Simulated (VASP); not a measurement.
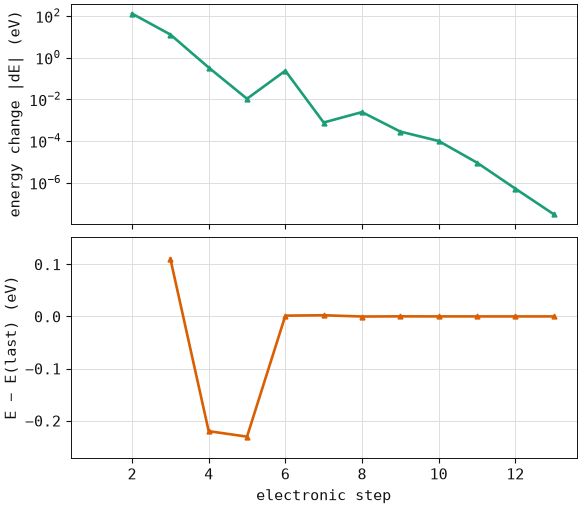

The plot shows the electronic steps of a calculation: energy change |dE|, free energy less its last value. The first two energies lie far off the scale and aren't drawn.

SnSe (2 atoms in the cell), run with VASP.

INCAR
```
ENCUT = 520.000000
EDIFF = 1.00e-07
GGA = PE
PREC = Accurate
IBRION = -1
ISIF = 2
NBANDS = 17
NELM = 120
NSW = 0
LASPH = .TRUE.
LCHARG = .FALSE.
LWAVE = .FALSE.
LREAL = .FALSE.
ISMEAR = 2
SIGMA = 0.005
```

KPOINTS
```
KPOINTS created by Atomic Simulation Environment
0
Gamma
8 8 8
0 0 0
```

POSCAR
```
Sn Se
 1.0000000000000000
     0.0000000000000000    3.1377158332000001    2.9603114584000001
     3.1377158332000001    0.0000000000000000    2.9603114584000001
     3.1377158332000001    3.1377158332000001    0.0000000000000000
 Sn  Se
   1   1
Cartesian
  0.0000000000000000  0.0000000000000000  0.0000000000000000
  3.1377158332000001  3.1377158332000001  2.9603114584000001
```

Q: How did this run end?

A: It converged, after 13 steps. The energy change falls unevenly and jumps up by a factor of two or more twice on the way down, most sharply at step 6 (by a factor of about 20). The jump at step 6 comes where the charge density, held fixed for the first 5 steps, starts to be updated.

Time and hardware: the VASP run behind this (2 atoms in its input) took 47 s (wall time) on one MPI rank of Intel Xeon Platinum 8488C. The command was `mpirun -np 1 vasp_std`. The host was shared with other jobs.
